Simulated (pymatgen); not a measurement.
# TiO₂: powder lines when the lattice is scaled

TiO₂ in the monoclinic space group C2/c, a = 5.412 Å, b = 5.413 Å, c = 5.472 Å and β = 118.8° (computed by DFT). Kinematic patterns for X-rays of 0.8266 Å, computed for this cell and for copies with all axes scaled by +0.5 % and +1.0 %.

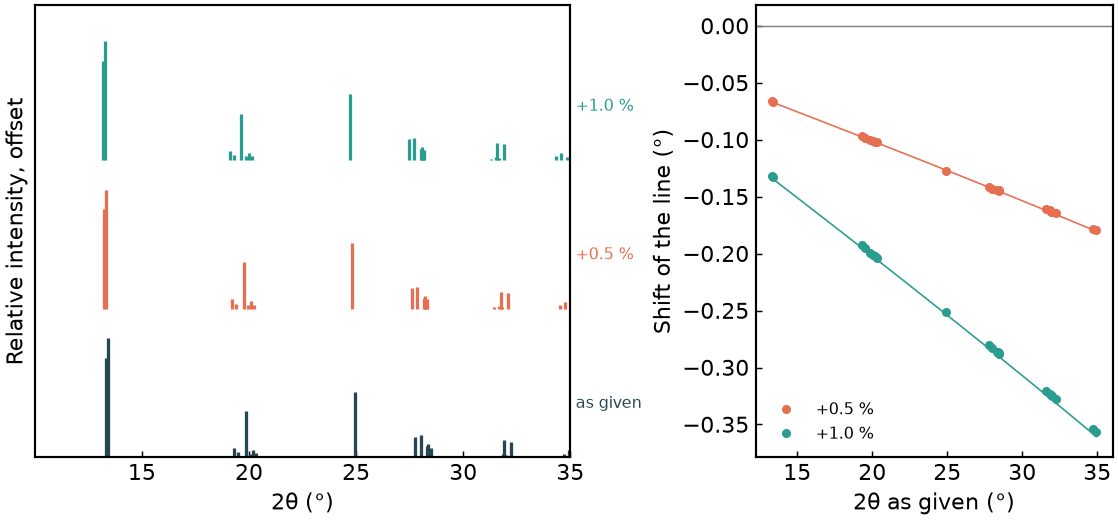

When every axis grows by 1.0 %, (110) at 13.30° moves by −0.13° and (023) at 34.94° by −0.36°. Differentiating Bragg's law gives Δ(2θ) = −2 tan θ · Δd/d (the curves on the right), so the same strain shifts lines at high angles most. That's why lattice constants are best taken from them. This is not the usual form of TiO₂, which has the space group P4₂/mnm.

Measured cost of the runs behind these results (pymatgen, X-ray powder pattern, TiO2): 3 runs, 1.9 to 2.2 s each, on 1 thread of AMD EPYC 7R43 (Zen 3), shared host.
